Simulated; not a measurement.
# Charge states of Cs_i in CsCaF₃

A Cs interstitial, placed in a void with 5 neighbours (Cs_i) in CsCaF₃ (Pm3̄m), in a supercell of 60 atoms. The total energies were computed with r²SCAN, at geometries from PBEsol. Formation energies are given with chemical potentials of the pure elements. For Cs this is the Cs-rich limit, where the defect costs the least; other conditions shift all charge states alike. The solid line is the lowest formation energy, dotted lines continue each charge state, and the slope is the charge.

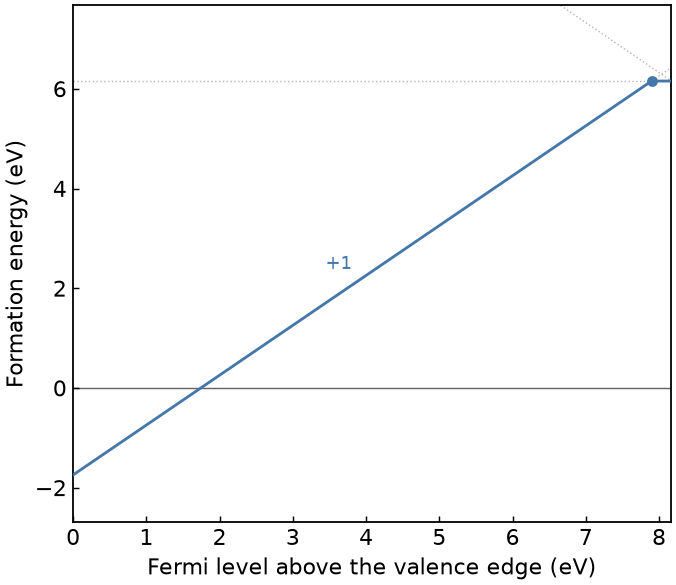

**Which charge state is the lowest with the Fermi level 6.5 eV above the valence edge, and what does the defect cost there?** +1, at 4.76 eV.

**Where is the level ε(+1/0)?** 7.90 eV above the valence edge, which is 0.26 eV below the conduction edge.

**Does it act as a donor or an acceptor when the Fermi level is in the middle of the gap?** As a donor: it is positively charged.

Where a line runs below zero the crystal would take up the defect until the Fermi level has moved. Charge states from +1 to −1 were run. Only this site was run; in some charge states another one may be lower. The corrections for finite cell size reach 0.55 eV. The gap is 8.16 eV in r²SCAN, as a rule still less than the measured one.

Measured cost of this study's runs, whether or not they are used above, all on 4 threads of Arm Neoverse V2, shared host:

| run | level | formula | atoms | charge | k-mesh | cutoff | wall time |
| --- | --- | --- | --- | --- | --- | --- | --- |
| SCF | r2SCAN | Cs13Ca12F36 | 61 | -1 | 1×1×1 | 500 eV | 46 s |
| SCF | r2SCAN, spin-polarised | Cs13Ca12F36 | 61 | 0 | 1×1×1 | 500 eV | 2.4 min |
| SCF | r2SCAN | Cs13Ca12F36 | 61 | +1 | 1×1×1 | 500 eV | 40 s |
| SCF | r2SCAN, spin-polarised | Cs13Ca12F36 | 61 | -1 | 1×1×1 | 500 eV | 2.5 min |
| SCF | r2SCAN | CsCaF3 | 15 | 0 | 1×2×2 | 500 eV | 5.4 s |
| SCF and bands | r2SCAN | CsCaF3 | 5 | 0 | 6×6×6 | 500 eV | 4.6 s |
| place-levels (post-processing) | r2SCAN | Cs13Ca12F36 | 61 | 0 | – | – | 0.22 s |

Each time is that of one step. Some steps read the files of earlier runs, which need not all be listed here.
